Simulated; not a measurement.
**Y_Sn in SnO2 (P4_2/mnm): charge-transition levels and formation energies**

Charge states of Y_Sn in SnO2 (P4_2/mnm), set against the band edges. Model: a cell of 72 host atoms with 1 Sn taken out and 1 Y put in.

Calculated with an electronic-structure code; place-levels on r2SCAN runs: charge-transition levels and formation energies with image-charge correction and potential alignment at the atomic sites; PAW set soft_1.

Experimental background.

“Effect of Cu F Co-doping on the Properties of AgSnO2 Contact” (2019, pmc:6679235) quotes from earlier work for SnO2, rutile (undoped SnO2, literature value): band gap (band gap of intrinsic SnO2, quoted experimental value) 3.6 eV [Literature value cited in passing in the theory part; measurement method, temperature and …].

Most raw output is cut from this account.

### 1. The structure

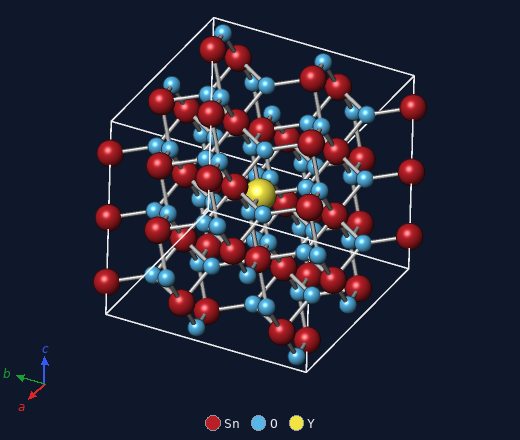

Start, viewed from a free direction; tin red, oxygen blue, yttrium yellow. Some periodic images of atoms are drawn too.

The cell holds 72 atoms: 23 Sn, 48 O and 1 Y. Its edges and angles: a = 9.516 Å, b = 9.516 Å, c = 9.602 Å, α = 90.0°, β = 90.0°, γ = 90.0°. It derives from SnO2 (space group P4_2/mnm). Nearest the centre at fractional (0.500, 0.500, 0.667): Y68 at 0.00 Å, O71 at 2.06 Å, O18 at 2.06 Å, O28 at 2.07 Å, O45 at 2.07 Å, O34 at 2.07 Å, O51 at 2.07 Å, Sn62 at 3.20 Å.

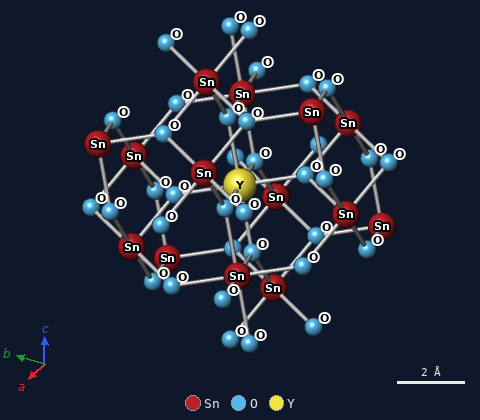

The atoms within 5 Å of the centre.

Structure file:

Known beforehand: the electronic dielectric constant, (4.60, 4.60, 4.91), and the static one, (13.48, 13.48, 10.42), from a response run on this crystal (DFPT, PBEsol) at that run's own cell.

The cell's shortest repeat is 9.5 Å.

### 2. The runs of each charge state

Levels follow from differences of total energies between charge states, each relaxed by itself.

Each atom starts 0.05 Å or so off its site in a random direction: a symmetric start keeps its symmetry, and would miss off-centre moves and Jahn–Teller distortions. Forces are taken at one point at (¼, ¼, ¼). The cell holds 1 electron more than the neutral one, with a uniform background that keeps it neutral on the whole.

The sampling was tested on the host first: at the k-points planned (1x1x1 shifted 0.25 0.25 0.25) its energy lies 0.000 eV an atom from the dense-mesh value, under the bound of 0.02 eV set for this test; that bounds the host's error, not the defect's.

One of the inputs; charge, spin and start change from state to state.

qm1.relax/input.yaml reads:

```yaml
crystal:
  lattice:
    - [4.75775154, 0.0, 0.0]
    - [0.0, 4.75775154, 0.0]
    - [0.0, 0.0, 3.20068146]
  atoms:
    - { symbol: Sn, position: [0.5, 0.5, 0.5] }
    - { symbol: Sn, position: [0.0, 0.0, 0.0] }
    - { symbol: O, position: [0.19405723, 0.80594277, 0.5] }
    - { symbol: O, position: [0.80594277, 0.19405723, 0.5] }
    - { symbol: O, position: [0.30594277, 0.30594277, 0.0] }
    - { symbol: O, position: [0.69405723, 0.69405723, 0.0] }
  supercell: [2, 2, 3]
  defects: [{ substitution: { at: 67, symbol: "Y" } }]
total_charge: -1
basis:
  ecutwfc: 500
  xc_grid: 2
hamiltonian:
  xc: r2scan
  pseudopotentials: { kind: paw, paw: { folder: soft_1 } }
kpoints:
  mp_grid: { grid: [1, 1, 1], shift: [0.25, 0.25, 0.25] }
scf:
  occupations: { method: fixed }
  max_iter: 80
output:
  forces: true
  charged_corrections: { epsilon: [4.6, 4.6, 4.91], static_epsilon: [13.48, 13.48, 10.42] }
relax:
  f_tol: 0.02
  max_steps: 80
  random_displacement: { amplitude: 0.05, seed: 6725 }
checkpoint:
  write: "../qm1.relax.run"
  compress: false
  write_wavefunctions: true
  write_every: 100000
```

The run is started by

```console
$ dft run input.yaml --threads 4 --pin off --max-ram 15073MiB --backend cpu --events-out ev --progress --plain --runs-dir out
```

The relaxed structure is kept and the sampling changed to a 2×2×2 shifted mesh.

The run of this state that the levels use, under r2SCAN:

qm1.point/input.yaml reads:

```yaml
crystal:
  checkpoint: "../qm1.relax.run"
  host: checkpoint
total_charge: -1
basis:
  ecutwfc: 500
  xc_grid: 2
hamiltonian:
  xc: r2scan
  pseudopotentials: { kind: paw, paw: { folder: soft_1 } }
kpoints:
  mp_grid: { grid: [2, 2, 2], shift: [0.5, 0.5, 0.5] }
scf:
  occupations: { method: fermi_dirac, width: 0.01 }
  max_iter: 80
output:
  forces: true
  eigenvalues: true
  charged_corrections:
    epsilon: [4.6, 4.6, 4.91]
    static_epsilon: [13.48, 13.48, 10.42]
    defect_position: [0.5, 0.5, 0.666667]
  eigenstates: { localisation: true }
  populations: true
  band_densities: [{ bands: [v1, v1] }, { bands: [c1, c1] }]
  write_density: true
  write_potential: true
  volumetric_format: npy
checkpoint:
  read: "../qm1.relax.run"
  write: "../qm1.point.run"
  compress: false
  write_wavefunctions: false
  write_every: 100000
```

Relaxations under r2SCAN at one point at (¼, ¼, ¼); times on 4 threads of Arm Neoverse V1, shared host:

```
charge  moment (μB)  occupations    outcome  steps  largest displacement against the far atoms (Å)     time
    −1            0        fixed  converged      4                                            0.15    3 min
     0            1        fixed  converged      5                                            0.15  6.8 min
    +1            0        fixed  converged      4                                            0.16    3 min
    +1            2        fixed  converged      7                                            0.16   12 min
```

Single points under r2SCAN at a 2×2×2 shifted mesh; times on 4 threads of Arm Neoverse V1, shared host:

```
charge  moment (μB)  occupations    outcome     time
    −1            0  fermi-dirac  converged  3.2 min
     0            1  fermi-dirac  converged  7.7 min
    +1            0  fermi-dirac  converged  3.7 min
    +1            2  fermi-dirac  converged  9.5 min
```

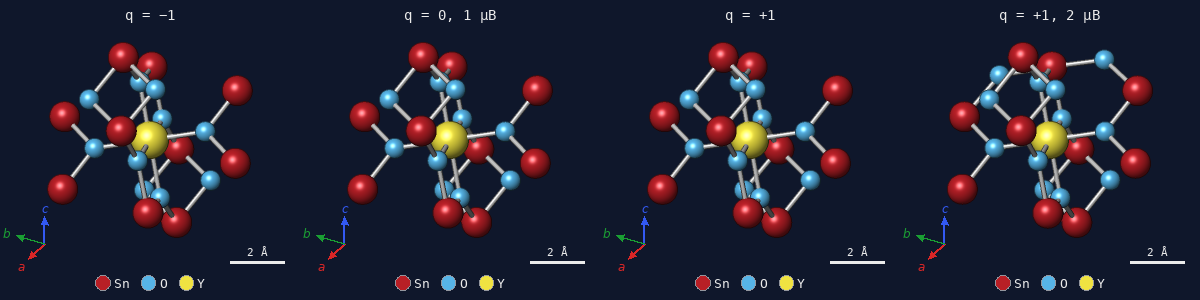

The structures near the centre after relaxation with r2SCAN, by charge.

Distances (Å) from Y68 to the nearest atoms after relaxation with r2SCAN:

```
charge  moment (μB)      1.      2.      3.      4.      5.      6.
    −1            0  O 2.18  O 2.18  O 2.21  O 2.21  O 2.21  O 2.21
     0            1  O 2.18  O 2.18  O 2.21  O 2.21  O 2.21  O 2.21
    +1            0  O 2.18  O 2.18  O 2.22  O 2.22  O 2.22  O 2.22
    +1            2  O 2.18  O 2.18  O 2.22  O 2.22  O 2.22  O 2.22
```

### 3. Levels against the band edges, r2SCAN

A charged cell interacts with its images and the background, and its potential has another zero than the host's. place-levels removes the first by a point-charge model, screened by the static dielectric constant since the ions have relaxed around the charge, and the second by comparing potentials at atoms far from the defect.

The host is a run of the defect-free crystal in the same cutoffs, grids and k-points, so that basis and sampling errors cancel in part in the differences. The host is run in a cell of 6 atoms on a matching mesh. Its band edges are searched through the zone by a band path, so the gap is smaller than, or equal to, that on the mesh. Chemical potentials are energies per atom of Sn (alpha-Sn (diamond)) and Y (hcp), run with the same functional and cutoff.

levels.point.yaml reads:

```yaml
host:
  run: host.point.run
states: [qm1.point.run, q0_M1.point.run, qp1.point.run, qp1_M2.point.run]
geometry_from:
  qm1.point.run: qm1.relax.run
  q0_M1.point.run: q0_M1.relax.run
  qp1.point.run: qp1.relax.run
  qp1_M2.point.run: qp1_M2.relax.run
  host.point.run: host.relax.run
chemical_potentials:
  Sn:
    energy: -6038.703821
    dataset: <sha256 of the dataset>
  "Y":
    energy: -3859.72699
    dataset: "<sha256 of the dataset>"
epsilon: [4.6, 4.6, 4.91]
static_epsilon: [13.48, 13.48, 10.42]
vertical:
  - { from: qm1.point.run, to: qm1.point_neutral.run }
  - { from: qp1.point.run, to: qp1.point_neutral.run }
  - { from: qp1_M2.point.run, to: qp1_M2.point_neutral.run }
```

The run is started by

```console
$ dft place-levels levels.point.yaml -- --threads 4 --pin off --max-ram 15073MiB
```

Run time: 0.5 s. Hardware: 4 threads of Arm Neoverse V1, shared host.

Levels between the charges placed, in eV above the valence top:

```
        gap (eV)  (+1/0)  (0/−1)
r2SCAN      1.80    0.00    0.04
```

Corrections by state:

```
charge  moment (μB)  image terms and alignment (eV)  band filling (eV)                                  ε used  over the lowest of its charge, as the program ranks them, band filling apart (eV)
    +1          0.0                           0.023             -0.234  principal values (10.42, 13.48, 13.48)                                                                              0.000
     0          1.0                           0.000                  -                                       -                                                                              0.000
    −1          0.0                           0.150                  -  principal values (10.42, 13.48, 13.48)                                                                              0.000
    +1          2.0                           0.059                  -  principal values (10.42, 13.48, 13.48)                                                                              0.198
```

The charged structures listed were also run neutral, and place-levels reads from each pair, by the potential or the spins, how wide the charge is by which they differ; that can be the carrier of either run.

```
charge  rms radius (Å)  spread where it is widest against the cell (Å)  wide from (Å)  reading
    +1             7.0                                            4.45           1.66     wide
    −1             6.1                                            4.31           1.66     wide
```

The neutral runs of these pairs need not share the spin of the lowest neutral state, and very wide values only mean spread over the cell.

From the program's caveats on the states, each cut to its opening words:

- charge +1: it parts from the run at its places by a charge that spreads by about 4.4 Å along one vector (1.7 Å or more is wide), by its potential at epsilon [4.6, 4.6, [...]
- charge +1: a band-filling correction moves a carrier to the host's band edge, which changes its energy by -0.234 eV
- charge 0 (1 μB), +1 (2 μB): flagged: stability check not made
- charge −1: it parts from the run at its places by a charge that spreads by about 4.3 Å along one vector (1.7 Å or more is wide), by its potential at epsilon [4.6, 4.6, [...]
- charge +1 (2 μB): it parts from the run at its places by a charge that spreads by about 4.5 Å along one vector (1.7 Å or more is wide), by its potential at epsilon [4.6, 4.6, [...]
- charge +1 (2 μB): its moments are held at its close (magnetization.spin_locking), by a field of 0.050 eV a Bohr magneton, and its energy and levels are of the state that this [...]

The host's formation energy from the elements is -1.867 eV per atom; it sets how far the chemical potentials can move.

Limit set by the element alone; other compounds of these elements are not counted. Chemical potentials from the elements' reference states: O 0.00 eV, Sn -5.60 eV, Y 0.00 eV. Formation energies (O-rich), with the Fermi level at the valence top and at the conduction bottom (gap 1.80 eV):

```
charge  at valence top (eV)  at conduction bottom (eV)  correction included (eV)
    +1                -7.86                      -6.06                     -0.21
     0                -7.86                      -7.86                      0.00
    −1                -7.82                      -9.61                      0.15
```

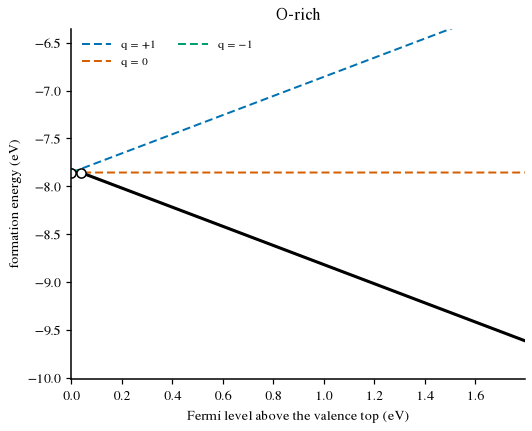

Formation energy against Fermi level; the thick line follows the lowest charge state and circles mark the transition levels.

Limit set by the element alone; other compounds of these elements are not counted. Chemical potentials from the elements' reference states: Sn 0.00 eV, O -2.80 eV, Y 0.00 eV. Formation energies (Sn-rich), with the Fermi level at the valence top and at the conduction bottom (gap 1.80 eV):

```
charge  at valence top (eV)  at conduction bottom (eV)  correction included (eV)
    +1                -2.26                      -0.46                     -0.21
     0                -2.26                      -2.26                      0.00
    −1                -2.22                      -4.01                      0.15
```

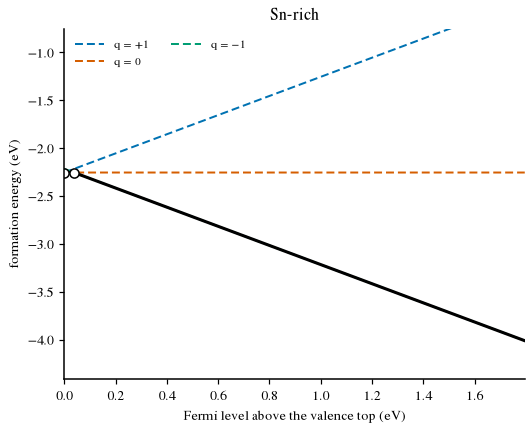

Formation energy against Fermi level; the thick line follows the lowest charge state and circles mark the transition levels.

### 4. The same at the relaxations' own k-points

The relaxations' own energies give the levels at their sampling, for comparison.

levels.relax_mesh.yaml reads:

```yaml
host:
  run: host.relax.run
states: [qm1.relax.run, q0_M1.relax.run, qp1.relax.run, qp1_M2.relax.run]
chemical_potentials:
  Sn:
    energy: -6038.703821
    dataset: <sha256 of the dataset>
  "Y":
    energy: -3859.72699
    dataset: "<sha256 of the dataset>"
```

The run is started by

```console
$ dft place-levels levels.relax_mesh.yaml -- --threads 4 --pin off --max-ram 15073MiB
```

Wall time 0.15 s (4 threads).

Levels between neighbouring charges, in eV above the valence top:

```
                        gap (eV)  (+1/0)  (0/−1)
one point at (¼, ¼, ¼)      1.80    0.00    0.04
  a 2×2×2 shifted mesh      1.80    0.00    0.04
```

Going from one point at (¼, ¼, ¼) to a 2×2×2 shifted mesh moves the levels that carry no band-filling term by up to 0.00 eV and formation energies against the elements by up to 0.01 eV; band-filling terms, which differ between samplings, are in these energies.

### 5. What came out

```
gap of the host                                                          : 1.80 eV (r2SCAN)
level (plus 1/0)                                                         : 0.00 eV above the valence top (-0.23 eV above the valence top without the band-filling term)
level (0/minus 1)                                                        : 0.04 eV above the valence top
lowest of the charges placed, just above the valence top (0.02 eV)       : 0
lowest of the charges placed, just below the conduction bottom (0.02 eV) : −1
lowest formation energy at mid-gap of the charges run, O-rich            : -8.72 eV
lowest formation energy at mid-gap of the charges run, Sn-rich           : -3.11 eV
```

**Reading.** Of the charges placed (−1, 0 and +1), the lowest changes at 0.04 eV (0/−1) above the valence top, in a gap of 1.80 eV. (0/−1) lies nearer to a band edge than the share of the finite-size correction in it (0.15 eV), and that correction holds for a localised charge alone. (0/−1) lies 0.04 eV from a band edge, less than the doubt on such levels. Charges below −1 were not placed, so these runs say nothing of levels that involve them. States placed: +1 at 0 μB and 2 μB; 0 at 1 μB; −1 at 0 μB. Other spin states or structures, where not listed, weren't placed. The program finds carriers beyond a band edge of the host and adds a band-filling term at charge +1 (-0.23 eV); steps to such a charge show no bound level, and a defect level inside a band would be read the same way. Y is taken at its element; compounds, which aren't counted here, bound the chemical potentials and would shift these formation energies. The lowest formation energy (O-rich and Sn-rich) is negative across the gap, so the defect would form by itself: these chemical potentials lie beyond what competing compounds allow, or the host is unstable against it. Going from one point at (¼, ¼, ¼) to a 2×2×2 shifted mesh moves the levels that carry no band-filling term by up to 0.00 eV and formation energies against the elements by up to 0.01 eV; band-filling terms, which differ between samplings, are in these energies. Limits: r2SCAN makes the gap too small and tends to spread out bound carriers; where a gas molecule sets a chemical potential or the host's formation energy, its binding is uncorrected; spin–orbit coupling, which can matter with heavy atoms, is left out.

Calculation against experiment:

| quantity | measured | r2SCAN |
| --- | --- | --- |
| band gap (least gap of the host) (eV) | 3.6 | 1.80 (-1.80 eV) |

Measured values from pmc:6679235 (2019).

Verdict: The band gap is off by -1.80 eV. Local and semilocal functionals usually give gaps below the measured ones. Spin-orbit coupling, left out here, can change the gap with such heavy elements. Zero-point and thermal motion shift the measured gap.

[Logs are printed without paths, hosts, clocks, repeated set-up lines and the standing remarks that a program may print on its own settings, such as how far it seeks lower states.]

[Hosts, paths, dates, database ids (printed as entryN), source tags and the programs' standing remarks are cut or masked in the printed files.]

[Where a table of states has a column of steps, it counts the stored structures, which are thinned; the runs took as many ionic steps or more.]

[A defect's name tells the site on which it was built; relaxed atoms can leave that site.]

[For some hosts the program warned that the k-mesh of the response run may be too coarse for force constants and the static dielectric constant; such warnings are not shown here.]
